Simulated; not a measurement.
**Single-point calculation, with input and output: SrMg**

System: SrMg (P1, 6 atoms in the cell).
Method: DFT r2SCAN, scalar-relativistic, plane waves, PAW, no spin polarisation.

The structure derives from a Materials Project entry. Figures and captions count atoms from 1; the log counts them from 0 in places.

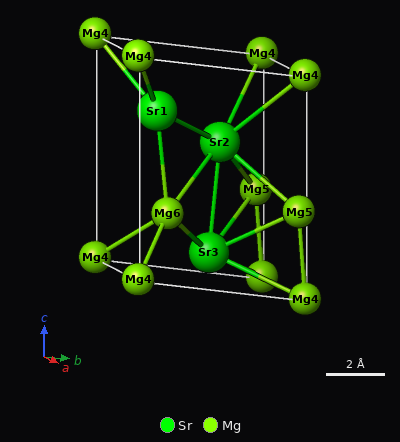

Figure 1. The structure as given in the input (ball-and-stick view of the cell of the calculation, seen slightly off an axis; atoms are numbered from 1 in the order of the input). An atom can appear more than once, as a periodic image.

### Summary

```csv
quantity,value
outcome,converged
space group (tolerance 0.01 Å),P1 (1)
electrons treated,60
free energy,−16444.4539 eV
Fermi energy,5.372 eV
gap on the k-point mesh,none (metallic)
pressure,0.07 GPa
largest force (length of the vector),0.145 eV/Å
hardware,"2 threads of Arm Neoverse N1, 98 GiB of memory available, shared host"
wall time,7.2 min (CPU time 14 min)
peak memory,2.3 GiB
```

### The input
```yaml
crystal:
  lattice:
    - [0.0, -3.999588, 0.0]
    - [-7.248503, 1.999794, 0.0]
    - [1.803953, 0.0, -7.741284]
  atoms:
    - { symbol: Sr, position: [0.6086737038, 0.2047669717, 0.7435515608] }
    - { symbol: Sr, position: [0.326743, 0.653486, 0.614942] }
    - { symbol: Sr, position: [0.297687, 0.595374, 0.113657] }
    - { symbol: Mg, position: [0.995143, 0.990286, 0.009651] }
    - { symbol: Mg, position: [0.978546, 0.957092, 0.395039] }
    - { symbol: Mg, position: [0.630348, 0.260696, 0.291978] }
basis:
  ecutwfc: 500
  fft_grid_basis: typed
kpoints:
  mp_grid: { grid: [10, 10, 6] }
hamiltonian:
  xc: r2scan
  pseudopotentials: { kind: paw }
scf:
  occupations: { method: gaussian, width: 0.05 }
output:
  forces: true
  stress: true
  eigenvalues: true
  bader: true
  write_density: true
  volumetric_format: npy
```

Command:
```bash
dft run input.yaml --threads 2 --pin off --max-ram 4096MiB --backend cpu --events-out ev --progress --plain --runs-dir out
```

### What the program printed
```
Engine: dft, aarch64-unknown-linux-gnu
Pseudopotentials: kind: paw
Pseudopotential: Sr, paw, valence charge 10, recommended cutoff 500 eV (meta_gga), Sr.paw
Pseudopotential: Mg, paw, valence charge 10, recommended cutoff 500 eV (meta_gga), Mg.paw
Functional definition: r2SCAN
  parameter k0 = 0.174
  parameter k1 = 0.065
  parameter a1 = 4.9479
  exchange = r2scan_x(k0 = k0, k1 = k1, a1 = a1)
  correlation = r2scan_c
Crystal: 6 atoms, lattice volume = 224.428 Å³
Basis set: ecut = 500 eV, 5719 PW (Γ), exchange–correlation on 120×240×240 points (64 copies of the dense FFT grid, shifted against one another)
Bands: 36, of which v1, the nominal top of the filled ones, is band 30 counted from 1 (29 counted from 0)
Symmetry: 1 space group operations
Space group: P1 (ITA 1), of the structure as read, at distance tolerance 6.1e-5 Å
k-points: 304 of 600 (time reversal used)
Non-local potential: Sr, projectors of the file, l = 0: 3, l = 1: 2, l = 2: 2
Non-local potential: Mg, projectors of the file, l = 0: 3, l = 1: 2, l = 2: 1
PAW form: soft (Blöchl's): semilocal exchange-correlation on the pseudo side does not see the compensation charge
PAW frozen core: Sr, regenerated for the run's functional (the file was generated under x = pbe(κ = 0.804, μ = 0.2195149727645171), c = pbe(β = 0.06672455060314922))
PAW frozen core: Mg, regenerated for the run's functional (the file was generated under x = pbe(κ = 0.804, μ = 0.2195149727645171), c = pbe(β = 0.06672455060314922))
PAW one-centre angular grid: Sr, 302 points (default); XC on 160 Gauss nodes
PAW one-centre angular grid: Mg, 302 points (default); XC on 224 Gauss nodes
Initial density: superposition of atomic densities (neutral atoms: chi_scale 0, normalization atom), corrected by the library's trained network
Initial wavefunctions: pseudopotential atomic-orbital guess
Functional: x = r2scan, c = r2scan; τ floored in thin density (d = 2e-4 eV/Å³)
SCF iter   1: F=—  HF=-16444.351238 eV  |F-HF|=—  |Δ(HF+E_count)|=         —  Δρ=4.91e-3  dr2=9.02e-2  dr2_τ=9.36e-3  ethr=1.77e-3  ⟨swp⟩=11.1  Hψ=58783  notcnv=0
preconditioner: auto → Kerker (q_TF=auto, 2.190 Å⁻¹)  [metal: Δε(μ)=0.004 eV  Ē_g=3.088 eV  σ=0.050 eV  W_gap=0.05  n_scr=42 (ndim 8)  ℏωp=8.6 eV  f_vac=0.000  D(μ)=5.43/eV (n_scr^D=34)]
SCF iter   2: F=—  HF=-16444.454447 eV  |F-HF|=—  |Δ(HF+E_count)|=   1.03e-1  Δρ=2.59e-3  dr2=3.59e-2  dr2_τ=4.50e-4  ethr=1.50e-4  ⟨swp⟩=2.3  Hψ=20797  notcnv=0  defer=323
SCF iter   3: F=—  HF=-16444.453870 eV  |F-HF|=—  |Δ(HF+E_count)|=   5.78e-4  Δρ=7.41e-4  dr2=4.00e-3  dr2_τ=8.74e-5  ethr=5.98e-5  ⟨swp⟩=2.9  Hψ=17341  notcnv=0  defer=323
SCF iter   4: F=—  HF=-16444.453915 eV  |F-HF|=—  |Δ(HF+E_count)|=   4.58e-5  Δρ=1.82e-4  dr2=1.49e-4  dr2_τ=1.19e-5  ethr=6.67e-6  ⟨swp⟩=2.5  Hψ=15330  notcnv=0  defer=323
SCF iter   5: F=—  HF=-16444.453927 eV  |F-HF|=—  |Δ(HF+E_count)|=   1.19e-5  Δρ=7.92e-5  dr2=2.83e-5  dr2_τ=3.45e-7  ethr=2.48e-7  ⟨swp⟩=2.0  Hψ=19201  notcnv=0  defer=323
SCF iter   6: F=—  HF=-16444.453945 eV  |F-HF|=—  |Δ(HF+E_count)|=   1.76e-5  Δρ=2.17e-5  dr2=1.79e-6  dr2_τ=3.44e-8  ethr=4.71e-8  ⟨swp⟩=2.0  Hψ=19264  notcnv=0  defer=323
SCF iter   7: F=—  HF=-16444.453945 eV  |F-HF|=—  |Δ(HF+E_count)|=   5.84e-8  Δρ=7.03e-6  dr2=2.37e-7  dr2_τ=4.63e-9  ethr=2.98e-9  ⟨swp⟩=2.0  Hψ=19207  notcnv=0  defer=323
SCF iter   8: F=-16444.453945 eV  HF=-16444.453945 eV  |F-HF|=6.84e-10  |Δ(HF+E_count)|=   4.22e-8  Δρ=1.96e-6  dr2=1.60e-8  dr2_τ=3.78e-10  ethr=1.67e-10  ⟨swp⟩=11.5  Hψ=53823  notcnv=0
SCF 1 converged in 8 iterations: F = -16444.453945 eV  dr2 = 1.60e-8
  greatest PAW one-centre occupation: 1.000 electrons in one spin orbital (limit 2), on the Mg atom at site 4 (counted from 0), in its partial waves of l = 0
```

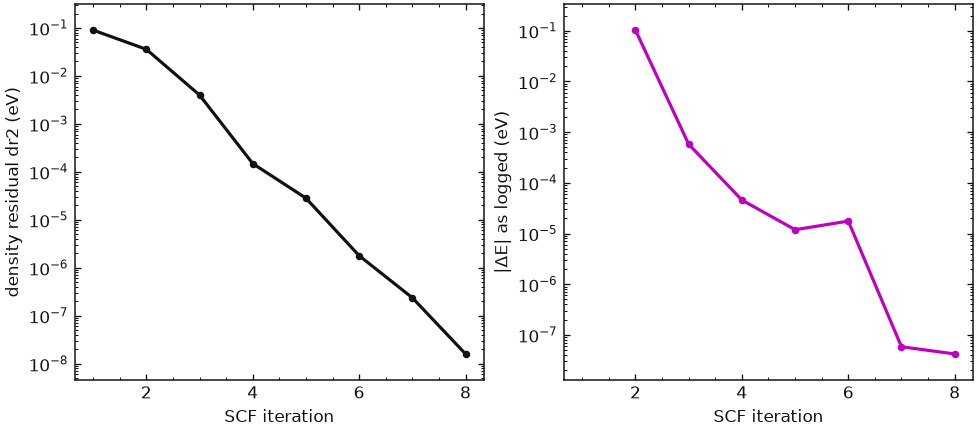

Figure 2. Convergence of the self-consistent field: density residual dr2 and size of the energy change against the SCF iteration. The residual falls at every step.

```
SCF converged after 8 iterations
Free energy (F): -16444.453945 eV
Harris-Foulkes:  -16444.453945 eV  (|F-HF|=6.84e-10)
Internal energy: -16444.447519 eV  (E = F + TS)
E sigma→0 (E₀):  -16444.450732 eV
Entropy (-TS):   -0.006426 eV (-1.071 meV/atom)
Fermi energy:    5.371999 eV
--- Per-component energies (eV) ---
  E_band       = -1534.251702
  E_kinetic    = 950.620722
  E_local      = -7563.512212  (includes V_loc(G=0)·N_el)
  E_nonlocal   = 893.700662
  E_hartree    = 2522.083152
  E_xc         = -562.806884
  E_vxc        = -637.899089  (∫ρ·V_xc dr)
  E_paw        = -9036.681817  (= ΣΔE_a)
  E_vpaw       = -256.711707  (= ΣTr[D̂ρ^β])
  E_aug_tail   = -0.000006  (compensation charges beyond the density's cutoff)
  E_vtau       = 35.385294  (kinetic-family band-sum trace: ∫τ·v_τ [+ j·A + Jᵃ·Aᵃ] dr)
  E_ewald      = -3647.334402
  E_core_change = -0.516734  (= ΣΔE_core)
  E_smearing   = -0.006426  (= −TS)
  E_closure    = -0.000000  (closes the sum)
  Σ components = -16444.453945   (vs F -16444.453945, Δ=0.00e0)
--- Forces (eV/Å), atoms counted from 1 ---
  atom   1  Sr    -0.05377937     0.04091383     0.02300519
  atom   2  Sr    -0.05473832    -0.00322620     0.00307267
  atom   3  Sr    -0.08132937    -0.00534519    -0.08594424
  atom   4  Mg     0.10724401    -0.01892148    -0.07399572
  atom   5  Mg    -0.03713689    -0.01529559     0.05166453
  atom   6  Mg     0.11972098     0.00187428     0.08219775
  max |Σ_I F_I| component: 1.90e-5 eV/Å
--- Stress (GPa, compression-positive) ---
       -0.226188      -0.010228      -0.688974
       -0.010228       0.145589       0.009524
       -0.688974       0.009524       0.283817
  P = ⅓ Tr σ = 0.0677 GPa (0.677 kbar)
--- Band table (eV; the first three rows and the last of 304) ---
  k-point 0: bands = ["-73.7021", "-73.6943", "-73.5410", "-38.8029", "-38.8013", "-38.7985", "-38.7934", "-38.7921", "-38.7809", "-38.6455", "-38.6369", "-38.6337", "-32.2808", "-32.1441", "-32.0671", "-13.7593", "-13.7102", "-13.5583", "-13.5411", "-13.5041", "-13.4441", "-13.4310", "-13.4282", "-13.3629", "0.0432", "2.8067", "2.9933", "3.5318", "3.8450", "4.7679", "5.3980", "6.5418", "6.8144", "6.9271", "7.6722", "7.9687"]
  k-point 1: bands = ["-73.7021", "-73.6943", "-73.5410", "-38.8029", "-38.8013", "-38.7985", "-38.7934", "-38.7921", "-38.7809", "-38.6455", "-38.6369", "-38.6337", "-32.2807", "-32.1441", "-32.0671", "-13.7499", "-13.7076", "-13.5581", "-13.5471", "-13.5111", "-13.4440", "-13.4313", "-13.4280", "-13.3629", "0.1116", "2.2358", "3.3285", "3.6896", "3.9910", "4.7418", "5.5116", "6.2210", "6.7995", "7.1830", "7.6081", "7.8040"]
  k-point 2: bands = ["-73.7021", "-73.6943", "-73.5410", "-38.8029", "-38.8013", "-38.7985", "-38.7934", "-38.7921", "-38.7809", "-38.6455", "-38.6369", "-38.6337", "-32.2806", "-32.1443", "-32.0671", "-13.7322", "-13.6963", "-13.5681", "-13.5577", "-13.5213", "-13.4436", "-13.4317", "-13.4277", "-13.3628", "0.2873", "1.6761", "3.3857", "3.7953", "4.4632", "4.8976", "5.4732", "6.0932", "6.6044", "7.0488", "7.6308", "7.8672"]
  k-point 303: bands = ["-73.7021", "-73.6942", "-73.5409", "-38.8035", "-38.8020", "-38.8006", "-38.7927", "-38.7906", "-38.7815", "-38.6454", "-38.6379", "-38.6337", "-32.2689", "-32.1323", "-32.0554", "-13.7587", "-13.6772", "-13.6603", "-13.6394", "-13.5882", "-13.5340", "-13.4740", "-13.4539", "-13.4209", "2.6015", "3.0914", "3.7500", "4.1731", "4.6133", "4.7105", "5.2882", "5.7579", "6.2416", "6.4377", "6.7788", "7.3641"]
--- Bader charges: 6 sites ---
  site symbol  charge [e]  shift [e] shared [e]
     0     Sr      0.8588     0.0000     0.7705
     1     Sr      1.0095     0.0000     0.9613
     2     Sr      1.0345     0.0000     0.9680
     3     Mg     -1.0220     0.0000    -1.0220
     4     Mg     -1.0236     0.0000    -1.0236
     5     Mg     -0.6542     0.0000    -0.6542
  maxima off the nuclei: 1, with 0.2030 electrons
  on the straight line to a nucleus their density falls by 7.9e-3 of itself; PAW files or a low cutoff
  can make one that falls by little (a run on other files and one at a higher cutoff tell): if they did, read the shared
  charge, to which what the maxima have on the atom's side is counted
  estimated error of the sums over rays = 6.2e-4 e
```

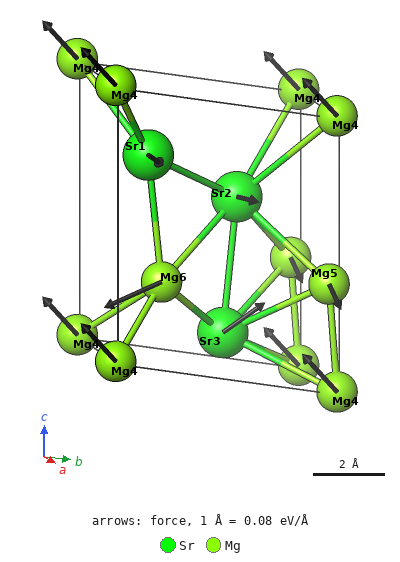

Figure 3. Forces on the atoms as black arrows (ball-and-stick view of the cell of the calculation, seen slightly off an axis; atoms are numbered from 1 in the order of the input). The largest act on Mg6 (0.15 eV/Å); Mg4 (0.13 eV/Å); Sr3 (0.12 eV/Å); Sr1 (0.07 eV/Å), among others. The geometry is not a stationary point of this energy.
